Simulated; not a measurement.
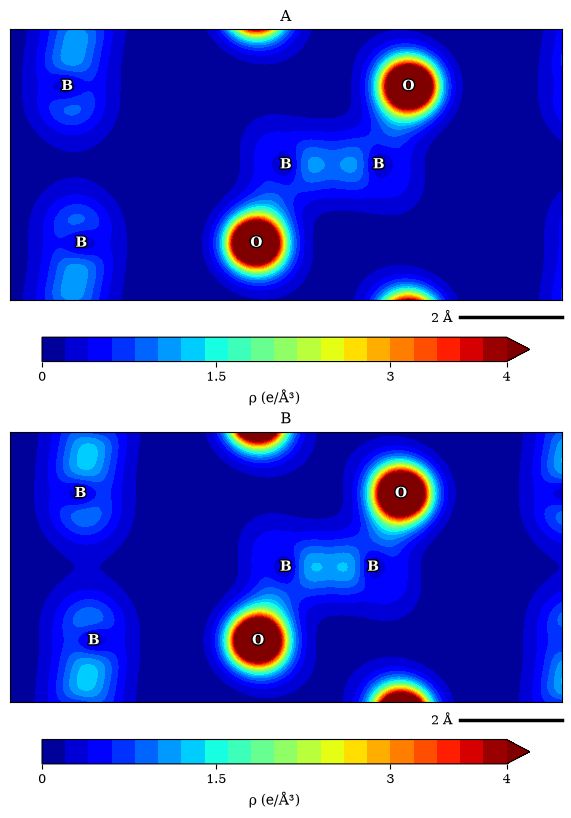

B2O. The valence pseudo-density of two cells that differ in size, on the (110) plane of each (indices in the axes of the calculation cell), at one length scale and on one colour scale; one has 8.5 and the other 10.3 Å³ an atom.

The calculation used DFT PBE+D3(BJ), scalar-relativistic, plane waves, PAW.

Core electrons are frozen (PAW), and the valence fields are smoothed inside the atomic spheres.

The larger cell:

```
B O
1.0
     2.65924    0.00000    0.00000
    -1.32962    2.30297    0.00000
     0.00000    0.00000   10.10979
B O
4 2
Direct
  0.00000 0.00000 0.40990
  0.00000 0.00000 0.59010
  0.66667 0.33333 0.01372
  0.33333 0.66667 0.98628
  0.66667 0.33333 0.35258
  0.33333 0.66667 0.64742
```

The smaller cell: a = 2.497 Å, b = 2.497 Å, c = 9.494 Å, α = 90.00°, β = 90.00°, γ = 120.00°.

**Which panel shows the smaller cell, and what does the compression change?**

Panel B is the smaller cell, by 17 % in volume. From the larger cell to the smaller, the shortest B–O contact goes from 1.64 to 1.54 Å, and the density at its midpoint from 1.1 to 1.4 e/Å³; the pressure goes from −9 to 24 GPa.

Timing: of two timed runs behind this (PBE+D3(BJ) single point; inputs of 6 atoms), the shorter took 7.1 s of wall time and the longer 7.6 s, on 2 threads of Arm Neoverse V1. Launch command: `dft run input.yaml --threads 2 --pin off --max-ram 4096MiB --backend cpu --events-out ev --progress --plain --runs-dir out`. The hosts were shared, and the program was a development build.
